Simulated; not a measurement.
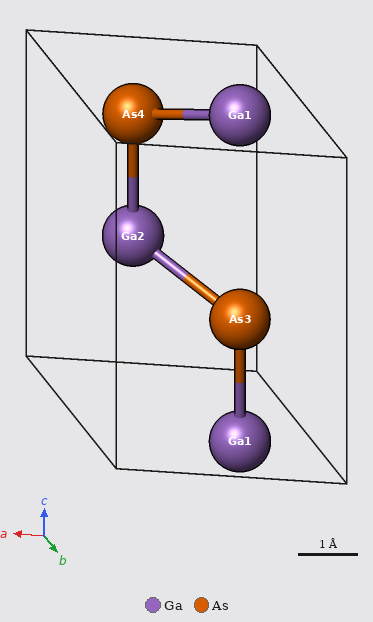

**Figure 1.** The input geometry (ball-and-stick view of the cell of the calculation, seen at an oblique angle; atoms are numbered from 1 in the order of the input).

**GaAs: single-point calculation**

System: GaAs (P6₃mc, 4 atoms in the cell).
Method: DFT PBEsol, scalar-relativistic, plane waves, PAW, no spin polarisation.

The structure derives from a Materials Project entry. Figures and captions count atoms from 1; the log counts them from 0 in places.

### Input
```yaml
crystal:
  lattice:
    - [3.9935904432, 0.0, 0.0]
    - [-1.9967952216, 3.4585507761, 0.0]
    - [0.0, 0.0, 6.58610919]
  atoms:
    - { symbol: Ga, position: [0.33333333, 0.66666667, 0.9999841] }
    - { symbol: Ga, position: [0.66666667, 0.33333333, 0.4999841] }
    - { symbol: As, position: [0.33333333, 0.66666667, 0.3740159] }
    - { symbol: As, position: [0.66666667, 0.33333333, 0.8740159] }
basis:
  ecutwfc: 420
kpoints:
  mp_grid: { grid: [6, 6, 4] }
hamiltonian:
  xc: pbesol
scf:
  occupations: { method: gaussian, width: 0.1 }
output:
  forces: true
  stress: true
  eigenvalues: true
```

Hardware: 2 threads of Arm Neoverse V1, 112 GiB of memory available, shared host.

Run as:
```bash
dft run input.yaml --threads 2 --pin off --max-ram 5120MiB --backend cpu --events-out ev --progress --plain --runs-dir out
```

### The program's output
```
Engine: dft, aarch64-unknown-linux-gnu
Pseudopotentials: kind: paw
Pseudopotential: Ga, paw, valence charge 13, recommended cutoff 420 eV (normal), Ga.paw
Pseudopotential: As, paw, valence charge 15, recommended cutoff 420 eV (normal), As.paw
Functional definition: PBEsol
  exchange = pbesol_x
  correlation = pbesol_c
Crystal: 4 atoms, lattice volume = 90.968 Å³
Basis set: ecut = 420 eV, 1763 PW (Γ), exchange–correlation on 54×54×90 points (8 copies of the dense FFT grid, shifted against one another)
Bands: 34, of which v1, the nominal top of the filled ones, is band 28 counted from 1 (27 counted from 0)
Symmetry: 12 space group operations
Space group: P63mc (ITA 186), of the structure as read, at distance tolerance 4.5e-5 Å
k-points: 21 of 144 (time reversal used)
Non-local potential: Ga, projectors of the file, l = 0: 2, l = 1: 2, l = 2: 3, l = 3: 1
Non-local potential: As, projectors of the file, l = 0: 2, l = 1: 2, l = 2: 3, l = 3: 1
PAW form: soft (Blöchl's): semilocal exchange-correlation on the pseudo side does not see the compensation charge
PAW frozen core: Ga, regenerated for the run's functional, and the local potential with it (the file was generated under x = pbe(κ = 0.804, μ = 0.2195149727645171), c = pbe(β = 0.06672455060314922))
PAW frozen core: As, regenerated for the run's functional, and the local potential with it (the file was generated under x = pbe(κ = 0.804, μ = 0.2195149727645171), c = pbe(β = 0.06672455060314922))
PAW one-centre angular grid: Ga, 590 points (default); XC on 64 Gauss nodes
PAW one-centre angular grid: As, 590 points (default); XC on 64 Gauss nodes
Initial density: superposition of atomic densities (neutral atoms: chi_scale 0, normalization atom), corrected by the library's trained network
Initial wavefunctions: pseudopotential atomic-orbital guess
Functional: x = pbesol(κ = 0.804, μ = 0.12345679012345678), c = pbesol(β = 0.046)
SCF iter   1: F=—  HF=-17113.655616 eV  |F-HF|=—  |Δ(HF+E_count)|=         —  Δρ=2.76e-3  dr2=1.12e-2  ethr=1.77e-3  ⟨swp⟩=5.5  Hψ=2711  notcnv=0
preconditioner: auto → Resta (q_TF=auto, 2.516 Å⁻¹)  ε∞=3.6  [insulator: Δε(μ)=0.386 eV  Ē_g=14.536 eV  σ=0.100 eV  W_gap=0.99  n_scr=22 (ndim 8)  ℏωp=23.4 eV  f_vac=0.083  D(μ)=0.01/eV (n_scr^D=0)  ε∞_Penn≈3.6]
SCF iter   2: F=—  HF=-17113.649930 eV  |F-HF|=—  |Δ(HF+E_count)|=   5.69e-3  Δρ=1.45e-3  dr2=2.72e-3  ethr=2.01e-5  ⟨swp⟩=2.5  Hψ=1462  notcnv=0
SCF iter   3: F=—  HF=-17113.649580 eV  |F-HF|=—  |Δ(HF+E_count)|=   3.50e-4  Δρ=5.10e-4  dr2=3.24e-4  ethr=4.86e-6  ⟨swp⟩=2.0  Hψ=1061  notcnv=0  defer=2
SCF iter   4: F=—  HF=-17113.649571 eV  |F-HF|=—  |Δ(HF+E_count)|=   8.91e-6  Δρ=2.39e-4  dr2=7.84e-5  ethr=5.79e-7  ⟨swp⟩=2.0  Hψ=1061  notcnv=0  defer=2
SCF iter   5: F=—  HF=-17113.649553 eV  |F-HF|=—  |Δ(HF+E_count)|=   1.77e-5  Δρ=1.05e-4  dr2=1.08e-5  ethr=1.40e-7  ⟨swp⟩=2.0  Hψ=1061  notcnv=0  defer=2
SCF iter   6: F=—  HF=-17113.649563 eV  |F-HF|=—  |Δ(HF+E_count)|=   1.03e-5  Δρ=1.66e-5  dr2=2.47e-7  ethr=1.93e-8  ⟨swp⟩=2.0  Hψ=851  notcnv=0  defer=2
SCF iter   7: F=-17113.649564 eV  HF=-17113.649564 eV  |F-HF|=2.40e-8  |Δ(HF+E_count)|=   6.05e-7  Δρ=3.67e-6  dr2=1.63e-8  ethr=1.79e-10  ⟨swp⟩=7.6  Hψ=3148  notcnv=0
SCF 1 converged in 7 iterations: F = -17113.649564 eV  dr2 = 1.63e-8
  greatest PAW one-centre occupation: 0.999 electrons in one spin orbital (limit 2), on the As atom at site 3 (counted from 0), in its partial waves of l = 2
SCF converged after 7 iterations
Free energy (F): -17113.649564 eV
Harris-Foulkes:  -17113.649564 eV  (|F-HF|=2.40e-8)
Internal energy: -17113.649542 eV  (E = F + TS)
E sigma→0 (E₀):  -17113.649553 eV
Entropy (-TS):   -0.000022 eV (-0.006 meV/atom)
Fermi energy:    8.267444 eV
--- Per-component energies (eV) ---
  E_band       = -636.597421
  E_kinetic    = 438.587770
  E_local      = -7872.141035  (includes V_loc(G=0)·N_el)
  E_nonlocal   = -484.346188
  E_hartree    = 3958.862970
  E_xc         = -294.246582
  E_vxc        = -274.571295  (∫ρ·V_xc dr)
  E_paw        = -7485.878344  (= ΣΔE_a)
  E_vpaw       = -361.848538  (= ΣTr[D̂ρ^β])
  E_aug_tail   = -0.000247  (compensation charges beyond the density's cutoff)
  E_ewald      = -5378.146699
  E_core_change = 3.658813  (= ΣΔE_core)
  E_smearing   = -0.000022  (= −TS)
  E_closure    = 0.000000  (closes the sum)
  Σ components = -17113.649564   (vs F -17113.649564, Δ=0.00e0)
--- Forces (eV/Å), atoms counted from 1 ---
  atom   1  Ga    -0.00000000    -0.00000000     0.00698082
  atom   2  Ga     0.00000000     0.00000000     0.00698082
  atom   3  As     0.00000000    -0.00000000    -0.00697849
  atom   4  As     0.00000000     0.00000000    -0.00697849
  max |Σ_I F_I| component: 4.66e-6 eV/Å
--- Stress (GPa, compression-positive) ---
       -0.218277       0.000000      -0.000000
        0.000000      -0.218277       0.000000
        0.000000      -0.000000      -0.504259
  P = ⅓ Tr σ = -0.3136 GPa (-3.136 kbar)
--- Band table (eV; the first three rows and the last of 21) ---
  k-point 0: bands = ["-27.1918", "-27.1915", "-27.1873", "-27.1873", "-27.1868", "-27.1868", "-27.1781", "-27.1781", "-27.1776", "-27.1776", "-6.9002", "-6.8216", "-6.8174", "-6.8174", "-6.8047", "-6.8047", "-6.7498", "-6.7498", "-6.7377", "-6.7377", "-4.7497", "-3.0139", "1.3180", "6.8088", "6.8088", "7.8745", "8.0618", "8.0618", "8.4573", "8.6904", "11.5054", "11.5054", "11.8699", "13.4153"]
  k-point 1: bands = ["-27.1918", "-27.1916", "-27.1872", "-27.1872", "-27.1868", "-27.1868", "-27.1780", "-27.1780", "-27.1777", "-27.1777", "-6.8896", "-6.8343", "-6.8159", "-6.8159", "-6.8070", "-6.8070", "-6.7477", "-6.7477", "-6.7392", "-6.7392", "-4.5706", "-3.3962", "2.0555", "5.9011", "6.9547", "6.9547", "7.8248", "7.8248", "8.8864", "9.7567", "11.7390", "11.7390", "11.9810", "13.0296"]
  k-point 2: bands = ["-27.1917", "-27.1917", "-27.1870", "-27.1870", "-27.1870", "-27.1870", "-27.1779", "-27.1779", "-27.1779", "-27.1779", "-6.8629", "-6.8629", "-6.8118", "-6.8118", "-6.8118", "-6.8118", "-6.7431", "-6.7431", "-6.7431", "-6.7431", "-4.0689", "-4.0689", "3.7667", "3.7667", "7.3476", "7.3476", "7.3476", "7.3476", "9.4244", "9.4244", "12.3197", "12.3197", "12.3197", "12.3197"]
  k-point 20: bands = ["-27.1909", "-27.1909", "-27.1870", "-27.1870", "-27.1868", "-27.1868", "-27.1774", "-27.1774", "-27.1774", "-27.1774", "-6.9132", "-6.9132", "-6.7904", "-6.7904", "-6.7889", "-6.7889", "-6.7466", "-6.7466", "-6.7462", "-6.7462", "-2.4105", "-2.4105", "1.3052", "1.3052", "4.1750", "4.1750", "6.3049", "6.3049", "10.0383", "10.0383", "12.6947", "12.6947", "14.2152", "14.2152"]
```

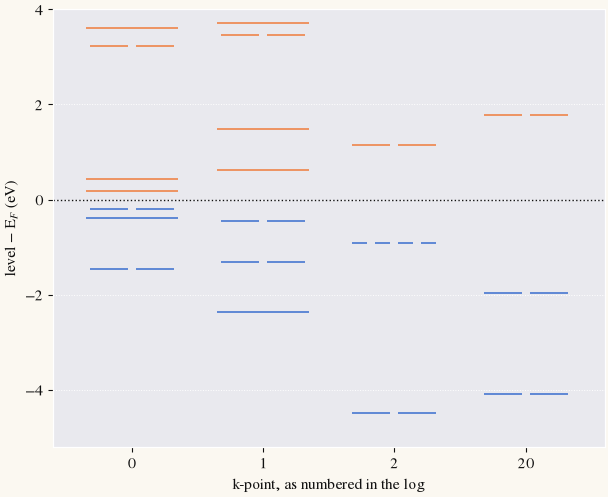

**Figure 2.** Kohn–Sham levels near the Fermi level (dotted) at the few k-points that the log prints; levels within 0.02 eV of each other stand side by side. Among these points the highest filled and lowest empty levels are 0.40 eV apart, which is the gap on the mesh.

### Summary

| quantity | value |
| --- | --- |
| outcome | converged |
| space group (tolerance 0.01 Å) | P6₃mc (186) |
| electrons treated | 56 |
| free energy | −17113.6496 eV |
| Fermi energy | 8.267 eV |
| gap on the k-point mesh | 0.40 eV |
| pressure | −0.31 GPa |
| largest force (length of the vector) | 0.007 eV/Å |
| wall time | 3.1 s (CPU time 5.9 s) |
| peak memory | 0.34 GiB |
